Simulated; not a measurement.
# Sn2BiP3: from a guess to a relaxed structure, part 2 of 4

The task: take a trial cell of Sn2BiP3 to zero force and stress.

DFT PBE, scalar-relativistic, plane waves, PAW.

**3. Full relaxation**

input.yaml reads:

```yaml
crystal:
  lattice:
    - [6.08519388, 0.0, 0.0]
    - [-3.04259694, 5.26993249, 0.0]
    - [0.0, 0.0, 4.35241682]
  atoms:
    - { symbol: Sn, position: [0.33333333, 0.66666667, 0.0] }
    - { symbol: Sn, position: [0.66666667, 0.33333333, 0.0] }
    - { symbol: Bi, position: [0.0, 0.0, 0.0] }
    - { symbol: P, position: [0.5, 0.0, 0.5] }
    - { symbol: P, position: [0.0, 0.5, 0.5] }
    - { symbol: P, position: [0.5, 0.5, 0.5] }
basis:
  ecutwfc: 420
kpoints:
  mp_grid: { grid: [6, 6, 10] }
hamiltonian:
  xc: pbe
scf:
  occupations: { method: gaussian, width: 0.1 }
output:
  forces: true
  stress: true
  eigenvalues: true
  write_density: true
  write_potential: true
  elf: true
  volumetric_format: npy
relax:
  adjacent_minimum: "off"
  f_tol: 0.01
  max_steps: 80
  cell: { stress_tol: 0.05 }
```

Command:

```console
> dft run input.yaml --threads 1 --pin off --max-ram 2048MiB --backend cpu --events-out ev --progress --plain --runs-dir out
```

What it wrote:

```text
Warning: RAYON_NUM_THREADS=1 ignored (pool sized by the plan → 1); use --threads N
Engine: dft, aarch64-unknown-linux-gnu
Pseudopotentials: kind: paw
Pseudopotential: Sn, paw, valence charge 14, recommended cutoff 420 eV (normal), Sn.paw
Pseudopotential: Bi, paw, valence charge 15, recommended cutoff 420 eV (normal), Bi.paw
Pseudopotential: P, paw, valence charge 5, recommended cutoff 420 eV (normal), P.paw
Functional definition: PBE
  parameter kappa = 0.804
  parameter beta = 0.06672455060314922
  exchange = pbe_x(kappa = kappa, mu = beta*pi^2/3)
  correlation = pbe_c(beta = beta)
Crystal: 6 atoms, lattice volume = 139.576 Å³
Basis set: ecut = 420 eV, 2745 PW (Γ), exchange–correlation on 90×90×60 points (8 copies of the dense FFT grid, shifted against one another)
Bands: 35, of which v1, the nominal top of the filled ones, is band 29 counted from 1 (28 counted from 0)
Symmetry: 24 space group operations
Space group: P6/mmm (ITA 191), of the structure as read, at distance tolerance 5.2e-5 Å
k-points: 42 of 360
Non-local potential: Sn, projectors of the file, l = 0: 2, l = 1: 2, l = 2: 2, l = 3: 2
Non-local potential: Bi, projectors of the file, l = 0: 2, l = 1: 2, l = 2: 2, l = 3: 2
Non-local potential: P, projectors of the file, l = 0: 2, l = 1: 2, l = 2: 2
PAW form: soft (Blöchl's): semilocal exchange-correlation on the pseudo side does not see the compensation charge
PAW one-centre angular grid: Sn, 590 points (default); XC on 64 Gauss nodes
PAW one-centre angular grid: Bi, 590 points (default); XC on 64 Gauss nodes
PAW one-centre angular grid: P, 110 points (default); XC on 64 Gauss nodes
Initial density: superposition of atomic densities (neutral atoms: chi_scale 0, normalization atom), corrected by the library's trained network
Initial wavefunctions: pseudopotential atomic-orbital guess
Functional: x = pbe(κ = 0.804, μ = 0.2195149727645171), c = pbe(β = 0.06672455060314922)
SCF iter   1: F=—  HF=-26708.360450 eV  |F-HF|=—  |Δ(HF+E_count)|=         —  Δρ=2.94e-3  dr2=2.68e-2  ethr=1.77e-3  ⟨swp⟩=9.1  Hψ=7425  notcnv=0
preconditioner: auto → Kerker (q_TF=auto, 2.357 Å⁻¹)  [metal: Δε(μ)=0.036 eV  Ē_g=15.510 eV  σ=0.100 eV  W_gap=0.20  n_scr=26 (ndim 8)  ℏωp=23.9 eV  f_vac=0.000  D(μ)=3.72/eV (n_scr^D=26)]
SCF iter   2: F=—  HF=-26708.355171 eV  |F-HF|=—  |Δ(HF+E_count)|=   5.28e-3  Δρ=1.64e-3  dr2=7.15e-3  ethr=4.62e-5  ⟨swp⟩=2.3  Hψ=2270  notcnv=0  defer=3
SCF iter   3: F=—  HF=-26708.354023 eV  |F-HF|=—  |Δ(HF+E_count)|=   1.15e-3  Δρ=3.54e-4  dr2=2.47e-4  ethr=1.23e-5  ⟨swp⟩=2.1  Hψ=1897  notcnv=0  defer=3
SCF iter   4: F=—  HF=-26708.353953 eV  |F-HF|=—  |Δ(HF+E_count)|=   7.02e-5  Δρ=1.32e-4  dr2=3.74e-5  ethr=4.25e-7  ⟨swp⟩=2.0  Hψ=2450  notcnv=0  defer=3
SCF iter   5: F=—  HF=-26708.353950 eV  |F-HF|=—  |Δ(HF+E_count)|=   2.29e-6  Δρ=5.51e-5  dr2=4.74e-6  ethr=6.44e-8  ⟨swp⟩=2.7  Hψ=1983  notcnv=0  defer=3
SCF iter   6: F=—  HF=-26708.353951 eV  |F-HF|=—  |Δ(HF+E_count)|=   7.41e-7  Δρ=1.05e-5  dr2=3.02e-7  ethr=8.17e-9  ⟨swp⟩=2.4  Hψ=2149  notcnv=0  defer=3
SCF iter   7: F=-26708.353951 eV  HF=-26708.353951 eV  |F-HF|=7.38e-9  |Δ(HF+E_count)|=   8.69e-8  Δρ=3.07e-6  dr2=2.91e-8  ethr=1.72e-10  ⟨swp⟩=15.7  Hψ=12314  notcnv=0
SCF 1 converged in 7 iterations: F = -26708.353951 eV  dr2 = 2.91e-8
relax step   1: F+E_penalty+E_count = -26708.35395113 eV  Δ(F+E_penalty+E_count) = +0.000e0 eV  max|allowed force component| = 2.255e-17 eV/Å  Δτ_max = 0.0000 Å  P = +0.857 GPa  Ω = 139.576 Å³  (7 SCF iters, dr2 threshold 1.00e-7 eV, accepted)
Crystal: 6 atoms, lattice volume = 141.976 Å³
Basis set: ecut = 420 eV, 2781 PW (Γ), exchange–correlation on 90×90×60 points (8 copies of the dense FFT grid, shifted against one another)
Initial density: handed on by an earlier stage of this run
Initial wavefunctions: those handed on with the density
iter 1 solved again at ethr=1.04e-5 eV; its pass at ethr=3.10e-3 eV (dr2=6.06e-3 eV) is discarded
SCF iter   1: F=—  HF=-26708.369116 eV  |F-HF|=—  |Δ(HF+E_count)|=         —  Δρ=1.18e-3  dr2=6.38e-3  ethr=1.04e-5  ⟨swp⟩=2.4  Hψ=9379  notcnv=0
preconditioner: auto → Kerker (q_TF=auto, 2.350 Å⁻¹)  [metal: Δε(μ)=0.017 eV  Ē_g=15.485 eV  σ=0.100 eV  W_gap=0.10  n_scr=26 (ndim 8)  ℏωp=23.7 eV  f_vac=0.000  D(μ)=4.71/eV (n_scr^D=32)]
SCF iter   2: F=—  HF=-26708.368219 eV  |F-HF|=—  |Δ(HF+E_count)|=   8.97e-4  Δρ=5.62e-4  dr2=9.71e-4  ethr=1.04e-5  ⟨swp⟩=1.5  Hψ=1503  notcnv=0
SCF iter   3: F=—  HF=-26708.368071 eV  |F-HF|=—  |Δ(HF+E_count)|=   1.48e-4  Δρ=1.76e-4  dr2=5.72e-5  ethr=1.67e-6  ⟨swp⟩=1.8  Hψ=1590  notcnv=0
SCF iter   4: F=—  HF=-26708.368043 eV  |F-HF|=—  |Δ(HF+E_count)|=   2.82e-5  Δρ=3.13e-5  dr2=1.58e-6  ethr=9.86e-8  ⟨swp⟩=2.0  Hψ=1984  notcnv=0
SCF iter   5: F=-26708.368043 eV  HF=-26708.368043 eV  |F-HF|=2.51e-8  |Δ(HF+E_count)|=   1.48e-7  Δρ=8.74e-6  dr2=1.30e-7  ethr=1.03e-9  ⟨swp⟩=14.7  Hψ=13318  notcnv=0
SCF 2 converged in 5 iterations: F = -26708.368043 eV  dr2 = 1.30e-7
  Residual-converged pass: ⟨swp⟩=1.1  Hψ=1642  notcnv=0  max |occ|·‖R‖ = 7.1e-9 eV (tolerance 1.0e-8 eV)  dr2=1.30e-7  dr2_onsite=2.09e-8  max |Δocc| = 7.2e-10
relax step   2: F+E_penalty+E_count = -26708.36804302 eV  Δ(F+E_penalty+E_count) = -1.409e-2 eV  max|allowed force component| = 7.132e-18 eV/Å  Δτ_max = 0.0000 Å  P = -0.249 GPa  Ω = 141.976 Å³  energy of the carried Pulay correction = -5.995e-4 eV  (5 SCF iters, dr2 threshold 6.00e-7 eV, accepted)
Crystal: 6 atoms, lattice volume = 142.599 Å³
Basis set: ecut = 420 eV, 2805 PW (Γ), exchange–correlation on 90×90×60 points (8 copies of the dense FFT grid, shifted against one another)
iter 1 solved again at ethr=1.78e-5 eV; its pass at ethr=3.10e-3 eV (dr2=1.03e-2 eV) is discarded
SCF iter   1: F=—  HF=-26708.393697 eV  |F-HF|=—  |Δ(HF+E_count)|=         —  Δρ=1.54e-3  dr2=1.06e-2  ethr=1.78e-5  ⟨swp⟩=2.2  Hψ=9453  notcnv=0
preconditioner: auto → Kerker (q_TF=auto, 2.348 Å⁻¹)  [metal: Δε(μ)=0.033 eV  Ē_g=15.450 eV  σ=0.100 eV  W_gap=0.18  n_scr=26 (ndim 8)  ℏωp=23.7 eV  f_vac=0.000  D(μ)=4.83/eV (n_scr^D=32)]
SCF iter   2: F=—  HF=-26708.392248 eV  |F-HF|=—  |Δ(HF+E_count)|=   1.45e-3  Δρ=7.28e-4  dr2=1.73e-3  ethr=1.78e-5  ⟨swp⟩=1.3  Hψ=1498  notcnv=0
SCF iter   3: F=—  HF=-26708.392007 eV  |F-HF|=—  |Δ(HF+E_count)|=   2.41e-4  Δρ=2.39e-4  dr2=1.19e-4  ethr=2.99e-6  ⟨swp⟩=1.8  Hψ=1588  notcnv=0
SCF iter   4: F=—  HF=-26708.391995 eV  |F-HF|=—  |Δ(HF+E_count)|=   1.19e-5  Δρ=4.10e-5  dr2=2.64e-6  ethr=2.05e-7  ⟨swp⟩=2.0  Hψ=2009  notcnv=0
SCF iter   5: F=-26708.391995 eV  HF=-26708.391995 eV  |F-HF|=3.06e-9  |Δ(HF+E_count)|=   5.85e-7  Δρ=1.13e-5  dr2=1.98e-7  ethr=1.03e-9  ⟨swp⟩=15.0  Hψ=13684  notcnv=0
SCF 3 converged in 5 iterations: F = -26708.391995 eV  dr2 = 1.98e-7
  Residual-converged pass: ⟨swp⟩=1.1  Hψ=1641  notcnv=0  max |occ|·‖R‖ = 7.0e-9 eV (tolerance 1.0e-8 eV)  dr2=1.98e-7  dr2_onsite=1.90e-8  max |Δocc| = 1.1e-9
relax step   3: F+E_penalty+E_count = -26708.39199530 eV  Δ(F+E_penalty+E_count) = -2.395e-2 eV  max|allowed force component| = 1.850e-17 eV/Å  Δτ_max = 0.0000 Å  P = -0.713 GPa  Ω = 142.599 Å³  energy of the carried Pulay correction = -8.191e-4 eV  (5 SCF iters, dr2 threshold 6.00e-7 eV, accepted)
[... from here on, the SCF cycles and remarks between the steps are left out ...]
relax step   4: F+E_penalty+E_count = -26708.53752990 eV  Δ(F+E_penalty+E_count) = -1.455e-1 eV  max|allowed force component| = 2.313e-18 eV/Å  Δτ_max = 0.0000 Å  P = -1.365 GPa  Ω = 142.421 Å³  energy of the carried Pulay correction = -9.744e-4 eV  (6 SCF iters, dr2 threshold 6.00e-7 eV, accepted)
relax step   5: F+E_penalty+E_count = -26708.80291582 eV  Δ(F+E_penalty+E_count) = -2.654e-1 eV  max|allowed force component| = 1.555e-17 eV/Å  Δτ_max = 0.0000 Å  P = -0.588 GPa  Ω = 139.068 Å³  energy of the carried Pulay correction = -4.173e-4 eV  (6 SCF iters, dr2 threshold 6.00e-7 eV, accepted)
relax step   6: F+E_penalty+E_count = -26708.93071352 eV  Δ(F+E_penalty+E_count) = -1.278e-1 eV  max|allowed force component| = 1.850e-17 eV/Å  Δτ_max = 0.0000 Å  P = -0.759 GPa  Ω = 139.091 Å³  energy of the carried Pulay correction = -6.142e-4 eV  (5 SCF iters, dr2 threshold 6.00e-7 eV, accepted)
relax step   7: F+E_penalty+E_count = -26708.93868644 eV  Δ(F+E_penalty+E_count) = -7.973e-3 eV  max|allowed force component| = 6.553e-18 eV/Å  Δτ_max = 0.0000 Å  P = -0.056 GPa  Ω = 137.680 Å³  energy of the carried Pulay correction = -3.190e-4 eV  (5 SCF iters, dr2 threshold 6.00e-7 eV, accepted)
relax step   8: F+E_penalty+E_count = -26708.93873512 eV  Δ(F+E_penalty+E_count) = -4.868e-5 eV  max|allowed force component| = 2.626e-17 eV/Å  Δτ_max = 0.0000 Å  P = -0.003 GPa  Ω = 137.574 Å³  energy of the carried Pulay correction = -2.954e-4 eV  (5 SCF iters, dr2 threshold 1.20e-8 eV, accepted)
relax step   9: F+E_penalty+E_count = -26708.96539009 eV  Δ(F+E_penalty+E_count) = -2.665e-2 eV  max|allowed force component| = 2.564e-17 eV/Å  Δτ_max = 0.0000 Å  P = +0.270 GPa  Ω = 137.574 Å³  stress off target by 7.87e-1 GPa  SCF on the basis re-selected at this cell (its energy is not comparable with the rows above)  (8 SCF iters)
relax step  10: F+E_penalty+E_count = -26708.96865215 eV  Δ(F+E_penalty+E_count) = -3.262e-3 eV  max|allowed force component| = 2.660e-17 eV/Å  Δτ_max = 0.0000 Å  P = +0.100 GPa  Ω = 138.196 Å³  energy of the carried Pulay correction = -1.715e-4 eV  (5 SCF iters, dr2 threshold 6.00e-7 eV, accepted)
relax step  11: F+E_penalty+E_count = -26708.96867876 eV  Δ(F+E_penalty+E_count) = -2.661e-5 eV  max|allowed force component| = 2.597e-17 eV/Å  Δτ_max = 0.0000 Å  P = -0.005 GPa  Ω = 138.460 Å³  energy of the carried Pulay correction = -2.345e-4 eV  (4 SCF iters, dr2 threshold 4.63e-8 eV, accepted)
iter 1 solved again at ethr=9.36e-8 eV; its pass at ethr=3.10e-3 eV (dr2=5.43e-5 eV) is discarded
SCF iter   1: F=—  HF=-26708.968924 eV  |F-HF|=—  |Δ(HF+E_count)|=         —  Δρ=3.81e-5  dr2=1.04e-7  ethr=9.36e-8  ⟨swp⟩=4.3  Hψ=11787  notcnv=0
SCF iter   2: F=—  HF=-26708.968925 eV  |F-HF|=—  |Δ(HF+E_count)|=   1.24e-6  Δρ=1.95e-5  dr2=3.86e-8  ethr=1.79e-10  ⟨swp⟩=3.0  Hψ=2992  notcnv=0
SCF iter   3: F=—  HF=-26708.968930 eV  |F-HF|=—  |Δ(HF+E_count)|=   4.71e-6  Δρ=1.24e-6  dr2=6.29e-9  ethr=6.66e-11  ⟨swp⟩=2.6  Hψ=2412  notcnv=0
SCF iter   4: F=—  HF=-26708.968930 eV  |F-HF|=—  |Δ(HF+E_count)|=   2.15e-9  Δρ=7.81e-7  dr2=1.36e-9  ethr=1.09e-11  ⟨swp⟩=1.9  Hψ=1666  notcnv=0
SCF iter   5: F=-26708.968930 eV  HF=-26708.968930 eV  |F-HF|=1.46e-11  |Δ(HF+E_count)|=   4.18e-9  Δρ=1.29e-7  dr2=2.66e-11  ethr=1.00e-12  ⟨swp⟩=8.4  Hψ=10118  notcnv=0
SCF 12 converged in 5 iterations: F = -26708.968930 eV  dr2 = 2.66e-11
relax step  12: F+E_penalty+E_count = -26708.96892986 eV  Δ(F+E_penalty+E_count) = -2.511e-4 eV  max|allowed force component| = 2.689e-17 eV/Å  Δτ_max = 0.0000 Å  P = -0.004 GPa  Ω = 138.460 Å³  stress off target by 1.14e-2 GPa  SCF on the basis re-selected at this cell (its energy is not comparable with the rows above)  (5 SCF iters)
basis re-selected at this cell: Δ(F+E_penalty+E_count) = -2.511e-4 eV, ΔP = +0.001 GPa vs the last step (what re-selecting the basis moved, of the pressure what is left beyond the Pulay correction that the steps carried, after the strain that the cell walked since its last selection, with what the two solves' SCF thresholds leave and, on support functions, any second-order correction that the steps lacked; it is no measure of the basis error at this ecutwfc). This SCF's stress stands 1.14e-2 GPa from its target on what of the cell is left free (relax.cell.stress_tol is 5.00e-2 GPa) and its largest allowed force component is 2.69e-17 eV/Å (relax.f_tol is 1.00e-2 eV/Å): within both
SCF converged after 5 iterations
Free energy (F): -26708.968930 eV
Harris-Foulkes:  -26708.968930 eV  (|F-HF|=1.46e-11)
Internal energy: -26708.947726 eV  (E = F + TS)
E sigma→0 (E₀):  -26708.958328 eV
Entropy (-TS):   -0.021204 eV (-3.534 meV/atom)
Fermi energy:    9.915257 eV
--- Per-component energies (eV) ---
  E_band       = -237.270666
  E_kinetic    = 876.557294
  E_local      = -3842.306263  (includes V_loc(G=0)·N_el)
  E_nonlocal   = 595.902337
  E_hartree    = 1830.622380
  E_xc         = -1098.357108
  E_vxc        = -515.181345  (∫ρ·V_xc dr)
  E_paw        = -20640.154675  (= ΣΔE_a)
  E_vpaw       = -1013.487092  (= ΣTr[D̂ρ^β])
  E_aug_tail   = -0.000424  (compensation charges beyond the density's cutoff)
  E_ewald      = -4431.211268
  E_smearing   = -0.021204  (= −TS)
  E_closure    = -0.000000  (closes the sum)
  Σ components = -26708.968930   (vs F -26708.968930, Δ=0.00e0)
--- Forces (eV/Å), atoms counted from 1 ---
  atom   1  Sn     0.00000000    -0.00000000     0.00000000
  atom   2  Sn    -0.00000000     0.00000000     0.00000000
  atom   3  Bi    -0.00000000     0.00000000     0.00000000
  atom   4  P      0.00000000     0.00000000     0.00000000
  atom   5  P      0.00000000     0.00000000     0.00000000
  atom   6  P      0.00000000    -0.00000000     0.00000000
  max |Σ_I F_I| component: 7.89e-31 eV/Å
--- Stress (GPa, compression-positive) ---
       -0.001016      -0.000000       0.000000
       -0.000000      -0.001016       0.000000
        0.000000       0.000000      -0.011445
  P = ⅓ Tr σ = -0.0045 GPa (-0.045 kbar)
--- Band table (eV; the first three rows and the last of 42) ---
  k-point 0: bands = ["-13.2511", "-13.2136", "-13.2136", "-13.1857", "-13.1857", "-11.6899", "-11.6798", "-11.6798", "-11.6497", "-11.6497", "-11.6146", "-11.6146", "-11.5890", "-11.5890", "-11.5854", "-3.4125", "-0.7044", "1.5103", "1.5103", "2.9782", "3.6372", "4.2954", "5.6985", "5.6985", "7.3519", "8.7766", "8.7766", "8.8927", "8.8927", "9.1849", "9.1849", "10.2877", "10.6106", "13.4972", "13.6073"]
  k-point 1: bands = ["-13.2510", "-13.2137", "-13.2137", "-13.1856", "-13.1856", "-11.6894", "-11.6798", "-11.6798", "-11.6499", "-11.6499", "-11.6146", "-11.6146", "-11.5891", "-11.5891", "-11.5851", "-3.3669", "-0.7989", "1.5306", "1.5306", "3.0240", "3.2320", "4.9041", "5.7472", "5.7472", "7.0388", "8.1454", "8.1454", "8.7501", "8.7501", "9.9052", "9.9052", "10.4102", "10.7136", "13.5033", "13.9186"]
  k-point 2: bands = ["-13.2507", "-13.2138", "-13.2138", "-13.1856", "-13.1856", "-11.6881", "-11.6798", "-11.6798", "-11.6504", "-11.6504", "-11.6145", "-11.6145", "-11.5892", "-11.5892", "-11.5843", "-3.2315", "-1.0631", "1.5855", "1.5855", "2.8119", "3.1589", "5.8919", "5.8919", "5.9077", "6.4005", "7.4677", "7.4677", "8.3842", "8.3842", "10.0009", "10.8420", "10.8420", "11.6873", "13.5193", "14.4155"]
  k-point 41: bands = ["-13.2485", "-13.2142", "-13.2142", "-13.1938", "-13.1938", "-11.7456", "-11.6807", "-11.6807", "-11.6596", "-11.6207", "-11.6207", "-11.5868", "-11.5868", "-11.5838", "-11.5441", "-1.2329", "-1.1071", "-1.1071", "1.2706", "1.3572", "1.3572", "7.0323", "7.0654", "7.1678", "7.1678", "8.7708", "8.7708", "10.1521", "10.1521", "11.0768", "11.0768", "11.2012", "11.7278", "12.2697", "12.2697"]
--- Relaxed structure (10 steps of the walk, 10 accepted, 2 SCFs on fresh bases) ---
  F+E_penalty+E_count = -26708.96892986 eV   max|allowed force component| = 2.689e-17 eV/Å   (the final SCF, on the basis selected at the relaxed cell)
  cell:  # Å, volume = 138.4597 Å³
    - [5.528573597412135, 3.012430192075209e-34, 0.0]
    - [-2.7642867987060673, 4.78788518205083, 0.0]
    - [0.0, 0.0, 5.2307806477921]
  atoms:
    - { symbol: Sn, position: [0.3333333333333333, 0.6666666666666666, 0.0] }
    - { symbol: Sn, position: [0.6666666666666666, 0.3333333333333333, 0.0] }
    - { symbol: Bi, position: [-1.1820526625448665e-34, -3.521323570162846e-36, 0.0] }
    - { symbol: P, position: [0.5, 1.4361289911826338e-34, 0.5] }
    - { symbol: P, position: [0.0, 0.5, 0.5] }
    - { symbol: P, position: [0.5, 0.5, 0.5] }
```

Wall time 3 min (1 thread of Arm Neoverse V1, shared host); peak memory 0.51 GiB.

Relaxation path:

| step | energy from step 1 (eV/cell) | largest force component (eV/Å) | pressure (GPa) | volume (Å³) |
| --- | --- | --- | --- | --- |
| 1 | 0.0000 | 0.0000 | 0.86 | 139.58 |
| 2 | -0.0141 | 0.0000 | -0.25 | 141.98 |
| 3 | -0.0380 | 0.0000 | -0.71 | 142.60 |
| 4 | -0.1836 | 0.0000 | -1.37 | 142.42 |
| 5 | -0.4490 | 0.0000 | -0.59 | 139.07 |
| 6 | -0.5768 | 0.0000 | -0.76 | 139.09 |
| 7 | -0.5847 | 0.0000 | -0.06 | 137.68 |
| 8 | -0.5848 | 0.0000 | 0.00 | 137.57 |
| 9 | -0.6114 | 0.0000 | 0.27 | 137.57 |
| 10 | -0.6147 | 0.0000 | 0.10 | 138.20 |
| 11 | -0.6147 | 0.0000 | -0.01 | 138.46 |
| 12 | -0.6150 | 0.0000 | 0.00 | 138.46 |

Step 1 is the start. Steps 9, 12 each repeat the geometry before them on a plane-wave basis chosen anew, so the energy can jump there without any move.

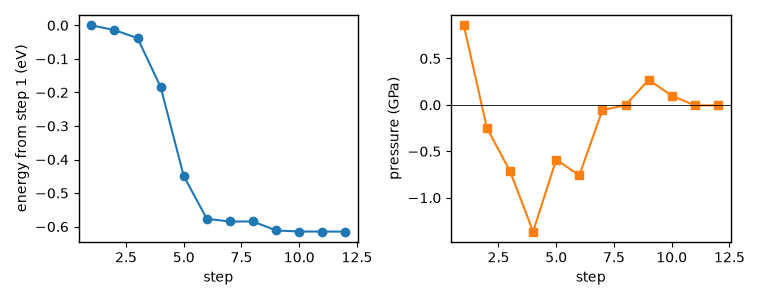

Energy and pressure along the relaxation.

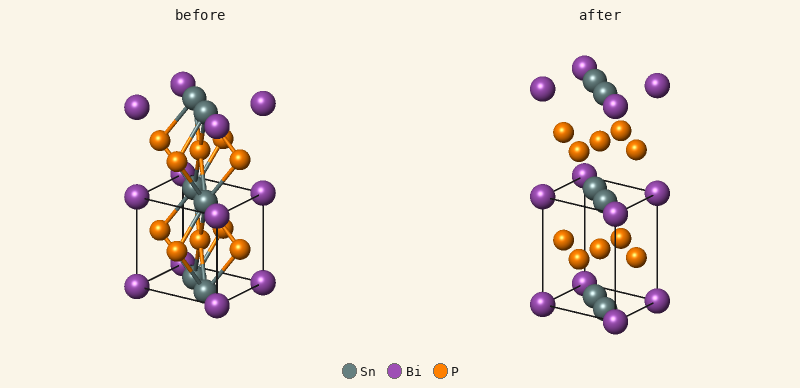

The structure before (left) and after (right) the relaxation, drawn at the same scale.

|  | before | after | change |
| --- | --- | --- | --- |
| a (Å) | 6.085 | 5.529 | -9.1 % |
| b (Å) | 6.085 | 5.529 | -9.1 % |
| c (Å) | 4.352 | 5.231 | +20.2 % |
| volume (Å³/atom) | 23.26 | 23.08 | -0.8 % |
| shortest distance (Å) | 2.797 | 2.764 | -1.2 % |
| space group (0.01 Å) | P6/mmm | P6/mmm | same |

Forces and stress were held to the start's 24 operations: a distortion of lower symmetry was not tested.

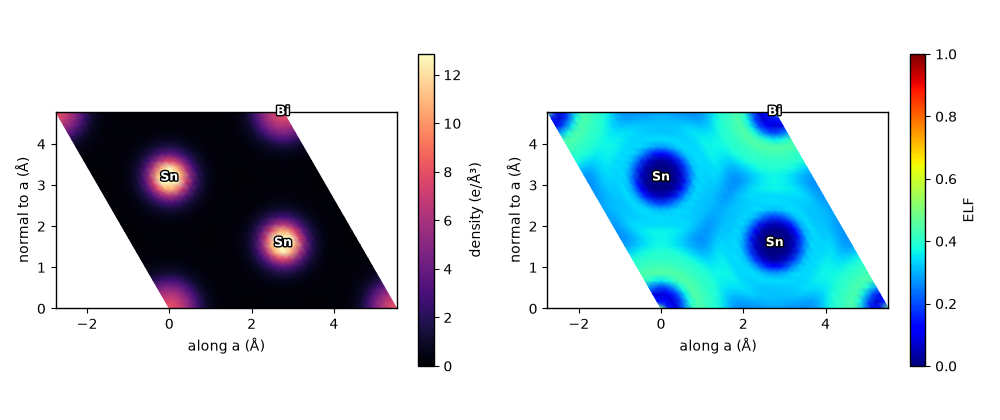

Density (left) and ELF (right) in a lattice plane of the grid's cell (edges 5.53 and 5.53 Å, at 0.000 of the third edge), which holds Sn and Bi. Only atoms in the plane are labelled; the density scale stops at 12.86 e/Å³. Both are smooth fields of the valence electrons: close to the nuclei they are not physical.

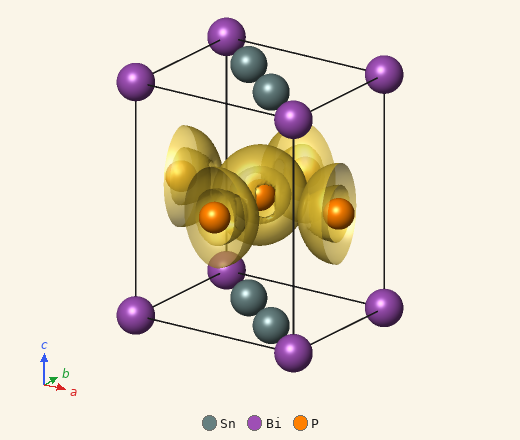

Surface of ELF = 0.77, drawn in one cell.

The highest ELF values outside the cores: 0.86 beside P, off the lines to its neighbours, 0.9 Å from P; 0.83 in the shell around P, 0.9 Å from P.

(Part 2 of 4 ends here.)
